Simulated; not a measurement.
# InH₃ (triplet): one geometry, many settings at scale of all distances = 1.970

What do other methods and options give for InH₃ (triplet) at this geometry, and how long do they take?

The runs use an electronic-structure code, Gaussian basis; the settings change from run to run.

12 further runs of the same task are left out: 4 for a known fault of the program, 6 that didn't finish, 2 set aside as unsound or not needed.

### Step 1. The geometry

The geometry derives from a PBE0/def2-TZVP stationary point (not a proven minimum). All distances are scaled together. No spin-orbit coupling is included. Elements past krypton take def2 core potentials.

4 atoms, charge 0, spin multiplicity 3.

Atoms are counted from 1 here; the program's logs count them from 0.

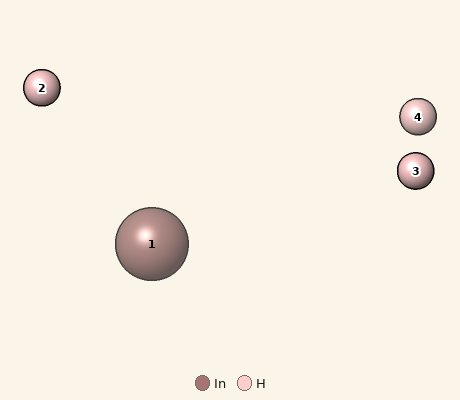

The structure; indium brown, hydrogen pink; atoms are numbered from 1 in the order of the file.

### Step 2. CCSD on ROHF/def2-SVP

File in.yaml:

```yaml
crystal:
  periodic: [false, false, false]
  atoms:
    - {symbol: In, position_ang: [0.000000, 0.033557, -0.075762]}
    - {symbol: H, position_ang: [0.000000, -3.400843, -0.544965]}
    - {symbol: H, position_ang: [0.757554, -0.210869, 4.587630]}
    - {symbol: H, position_ang: [-0.757554, -0.210869, 4.587630]}
basis:
  gaussian: {orbitals: def2-SVP}
magnetization: {spin_polarized: false, initial_magnetization: 2}
correlation: {method: ccsd, electrons: outside_noble_gas}
output: {forces: true}
```

The run is started by

```bash
dft run in.yaml --threads 1 --pin off --events-out ev --progress --plain --max-ram 2393MiB
```

Standard output, shortened:

```text
Functional definition: HF
  name "HF"
  cite "Fock, Z. Phys. 61, 126 (1930) doi:10.1007/BF01340294"
  parent pbe
[...]
497 factors; integrals over basis functions are off by at most 8.1e-4 eV
[...]
mean field -5189.28225341 eV, -190.7026053909 hartree, gradient 5.5e-6 eV, S^2 2.000000; 14 other end points of the search recorded, 0 dependent functions left out
[...]
determinant -5189.28225341 eV, -190.7026053909 hartree, with singles and doubles -5192.04627996 eV, -190.8041814932 hartree
determinant -5189.23801951 eV, -190.7009798252 hartree, with singles and doubles -5192.01544422 eV, -190.8030483008 hartree
determinant -5189.07822429 eV, -190.6951074590 hartree, with singles and doubles -5191.84881864 eV, -190.7969249234 hartree
determinant -5187.47676831 eV, -190.6362550373 hartree, with singles and doubles -5189.79107657 eV, -190.7213042974 hartree
determinant -5186.59301280 eV, -190.6037776215 hartree, with singles and doubles -5188.57613246 eV, -190.6766559246 hartree
determinant -5189.28225341 eV, -190.7026053909 hartree, with singles and doubles -5192.00966253 eV, -190.8028358275 hartree
determinant -5189.23801951 eV, -190.7009798252 hartree, with singles and doubles -5191.97929985 eV, -190.8017200196 hartree
determinant -5189.07822429 eV, -190.6951074590 hartree, with singles and doubles -5191.81393158 eV, -190.7956428478 hartree
determinant -5189.20566615 eV, -190.6997908613 hartree, with singles and doubles -5192.04401347 eV, -190.8040982012 hartree
determinant -5189.20566615 eV, -190.6997908613 hartree, with singles and doubles -5192.00970051 eV, -190.8028372233 hartree
unrestricted determinant -5189.91540234 eV, -190.7258731851 hartree, S^2 2.6081
9 core orbitals not correlated: weight in the atoms' cores, before any rotation towards them, 1.000 or more for the frozen orbitals, at most 0.000 for the correlated occupied ones
reference -5189.28225341 eV, -190.7026053909 hartree; 4, 2 occupied and 28, 30 virtual orbitals, 497 factors
second order -1.69084639 eV of doubles, -0.03929187 eV of singles
cycle   1  -2.72741312 eV  change   -4.0e-6 eV  update   4.3e-6
[...]
cycle  11  -2.72741726 eV  change   -5.9e-9 eV  update   2.1e-8
[...]
Total energy: -5192.00967067 eV, -190.8028361266 hartree
Atom 0 at     0.000000     0.033557    -0.075762 Å, force     0.000000    -0.002359     0.011743 eV/Å
Atom 1 at     0.000000    -3.400843    -0.544965 Å, force    -0.000000     0.001790     0.000331 eV/Å
Atom 2 at     0.757554    -0.210869     4.587630 Å, force    -3.432388     0.000285    -0.006037 eV/Å
Atom 3 at    -0.757554    -0.210869     4.587630 Å, force     3.432388     0.000285    -0.006037 eV/Å
Dipole moment:    -0.000000    -0.010104     0.005947 e Å
```

Wall time 5.5 s (1 thread of Arm Neoverse V2, shared host).

From the report: correlation -2.7274 eV; T1 0.023; largest double amplitude 0.27.

### Step 3. CASSCF(2,4)/def2-SVP

in.yaml, as its differences from that of step 2:

```diff
@@ -10,3 +10,2 @@
 magnetization: {spin_polarized: false, initial_magnetization: 2}
-correlation: {method: ccsd, electrons: outside_noble_gas}
-output: {forces: true}
+correlation: {active_space: {window: {electrons: 2, orbitals: 4}}}
```

Launched as before.

Standard output, shortened:

```text
Functional definition: HF
  name "HF"
  cite "Fock, Z. Phys. 61, 126 (1930) doi:10.1007/BF01340294"
  parent pbe
[...]
497 factors; integrals over basis functions are off by at most 8.1e-4 eV
[...]
mean field -5189.28225341 eV, -190.7026053909 hartree, gradient 5.5e-6 eV, S^2 2.000000; 11 other end points of the search recorded, 0 dependent functions left out
reference -5189.28225341 eV, -190.7026053909 hartree; 13, 11 occupied and 28, 30 virtual orbitals, 497 factors
state -5189.28357045 eV, -190.7026537914 hartree
Total energy: -5189.28357045 eV, -190.7026537914 hartree
```

Wall time 7.5 s (1 thread of Arm Neoverse V2, shared host).

From the report: 16 determinants; active occupations 1.00, 1.00, 0.00, 0.00.

### Step 4. CISD/def2-SVP

in.yaml, as its differences from that of step 3:

```diff
@@ -10,2 +10,4 @@
 magnetization: {spin_polarized: false, initial_magnetization: 2}
-correlation: {active_space: {window: {electrons: 2, orbitals: 4}}}
+correlation: {active_space: {ras: {orbitals: [2, 2, 28], electrons: 6, max_holes: 2, max_particles: 2}, fixed_orbitals: true}}
+scf: {lower_state_search: light}
+output: {forces: true}
```

Same command.

Standard output, shortened:

```text
Functional definition: HF
  name "HF"
  cite "Fock, Z. Phys. 61, 126 (1930) doi:10.1007/BF01340294"
  parent pbe
[...]
497 factors; integrals over basis functions are off by at most 8.1e-4 eV
[...]
mean field -5189.28225341 eV, -190.7026053909 hartree, gradient 5.5e-6 eV, S^2 2.000000; 11 other end points of the search recorded, 0 dependent functions left out
reference -5189.28225341 eV, -190.7026053909 hartree; 13, 11 occupied and 28, 30 virtual orbitals, 497 factors
state -5191.84260629 eV, -190.7966966237 hartree
[...]
Total energy: -5191.84260629 eV, -190.7966966237 hartree
Atom 0 at     0.000000     0.033557    -0.075762 Å, force    -0.000000     0.000464     0.013434 eV/Å
Atom 1 at     0.000000    -3.400843    -0.544965 Å, force     0.000000    -0.001101    -0.000063 eV/Å
Atom 2 at     0.757554    -0.210869     4.587630 Å, force    -3.683870     0.000318    -0.006686 eV/Å
Atom 3 at    -0.757554    -0.210869     4.587630 Å, force     3.683870     0.000318    -0.006686 eV/Å
Dipole moment:     0.000000    -0.010715     0.006077 e Å
```

It took 1.7 s on 1 thread of Arm Neoverse V2, shared host.

From the report: 15,862 determinants.

### Step 5. CCSD(T) on ROHF/def2-SVP

File in.yaml:

```yaml
crystal:
  periodic: [false, false, false]
  atoms:
    - {symbol: In, position_ang: [0.000000, 0.033557, -0.075762]}
    - {symbol: H, position_ang: [0.000000, -3.400843, -0.544965]}
    - {symbol: H, position_ang: [0.757554, -0.210869, 4.587630]}
    - {symbol: H, position_ang: [-0.757554, -0.210869, 4.587630]}
basis:
  gaussian: {orbitals: def2-SVP, point_charges: [{charge: -1.00, position_ang: [5.260, 0.947, 0.220]}]}
magnetization: {spin_polarized: false, initial_magnetization: 2}
correlation: {method: ccsd_t, electrons: valence, diis_vectors: 1}
```

The command is unchanged.

Standard output, shortened:

```text
Functional definition: HF
  name "HF"
  cite "Fock, Z. Phys. 61, 126 (1930) doi:10.1007/BF01340294"
  parent pbe
[...]
497 factors; integrals over basis functions are off by at most 8.1e-4 eV
[...]
mean field -5189.38054188 eV, -190.7062174256 hartree, gradient 7.6e-6 eV, S^2 2.000000; 13 other end points of the search recorded, 0 dependent functions left out
[...]
determinant -5189.38054188 eV, -190.7062174256 hartree, with singles and doubles -5192.86837352 eV, -190.8343928743 hartree
determinant -5189.23659923 eV, -190.7009276308 hartree, with singles and doubles -5192.72211521 eV, -190.8290179804 hartree
determinant -5189.14844890 eV, -190.6976881660 hartree, with singles and doubles -5192.63791733 eV, -190.8259237656 hartree
determinant -5187.85753317 eV, -190.6502478878 hartree, with singles and doubles -5190.71167875 eV, -190.7551358034 hartree
[...]
determinant -5189.14844890 eV, -190.6976881660 hartree, with singles and doubles -5192.60803461 eV, -190.8248255958 hartree
[...]
determinant -5189.28726634 eV, -190.7027896129 hartree, with singles and doubles -5192.86915536 eV, -190.8344216064 hartree
determinant -5189.28726634 eV, -190.7027896129 hartree, with singles and doubles -5192.83823489 eV, -190.8332853002 hartree
unrestricted determinant -5190.03177933 eV, -190.7301499604 hartree, S^2 2.6121
4 core orbitals not correlated: weight in the atoms' cores, before any rotation towards them, 1.000 or more for the frozen orbitals, at most 0.000 for the correlated occupied ones
reference -5189.38054188 eV, -190.7062174256 hartree; 9, 7 occupied and 28, 30 virtual orbitals, 497 factors
second order -2.36494738 eV of doubles, -0.04409060 eV of singles
cycle   1  -3.45747686 eV  change   -1.7e-6 eV  update   6.5e-6
perturbative correction -0.05398492 eV, -0.0019839093 hartree
Total energy: -5192.89200366 eV, -190.8352612659 hartree
```

Run time: 13 s. Hardware: 1 thread of Arm Neoverse V2, shared host.

From the report: correlation -3.5115 eV; T1 0.015; largest double amplitude 0.20.

### Step 6. CCSD(T) on ROHF/def2-SVP

in.yaml, as its differences from that of step 5:

```diff
@@ -8,4 +8,5 @@
 basis:
-  gaussian: {orbitals: def2-SVP, point_charges: [{charge: -1.00, position_ang: [5.260, 0.947, 0.220]}]}
+  gaussian: {orbitals: def2-SVP}
 magnetization: {spin_polarized: false, initial_magnetization: 2}
-correlation: {method: ccsd_t, electrons: valence, diis_vectors: 1}
+correlation: {method: ccsd_t, electrons: outside_noble_gas}
+accuracy: high
```

The command is unchanged.

Standard output, shortened:

```text
Functional definition: HF
  name "HF"
  cite "Fock, Z. Phys. 61, 126 (1930) doi:10.1007/BF01340294"
  parent pbe
[...]
853 factors; integrals over basis functions are off by at most 8.1e-9 eV
[...]
mean field -5189.28228486 eV, -190.7026065466 hartree, gradient 2.0e-8 eV, S^2 2.000000; 15 other end points of the search recorded, 0 dependent functions left out
[...]
determinant -5189.28228486 eV, -190.7026065466 hartree, with singles and doubles -5192.04384613 eV, -190.8040920515 hartree
determinant -5189.23805343 eV, -190.7009810716 hartree, with singles and doubles -5192.01422307 eV, -190.8030034241 hartree
determinant -5189.07827640 eV, -190.6951093741 hartree, with singles and doubles -5191.84630672 eV, -190.7968326122 hartree
determinant -5187.47678480 eV, -190.6362556433 hartree, with singles and doubles -5189.79076294 eV, -190.7212927714 hartree
[...]
determinant -5189.07827640 eV, -190.6951093741 hartree, with singles and doubles -5191.81397705 eV, -190.7956445187 hartree
[...]
determinant -5189.20569473 eV, -190.6997919113 hartree, with singles and doubles -5192.04146039 eV, -190.8040043771 hartree
determinant -5189.20569473 eV, -190.6997919113 hartree, with singles and doubles -5192.00973496 eV, -190.8028384893 hartree
unrestricted determinant -5189.91544518 eV, -190.7258747592 hartree, S^2 2.6081
9 core orbitals not correlated: weight in the atoms' cores, before any rotation towards them, 1.000 or more for the frozen orbitals, at most 0.000 for the correlated occupied ones
reference -5189.28228486 eV, -190.7026065466 hartree; 4, 2 occupied and 28, 30 virtual orbitals, 853 factors
second order -1.69085954 eV of doubles, -0.03929152 eV of singles
cycle   1  -2.72741614 eV  change   -4.1e-6 eV  update   4.4e-6
[...]
cycle  18  -2.72742015 eV  change  -2.7e-10 eV  update  3.0e-10
perturbative correction -0.01372146 eV, -0.0005042545 hartree
Total energy: -5192.02342647 eV, -190.8033416428 hartree
```

Run time: 7 s. Hardware: 1 thread of Arm Neoverse V2, shared host.

From the report: correlation -2.7411 eV; T1 0.023; largest double amplitude 0.27.

(Continued in part 2 of 2.)
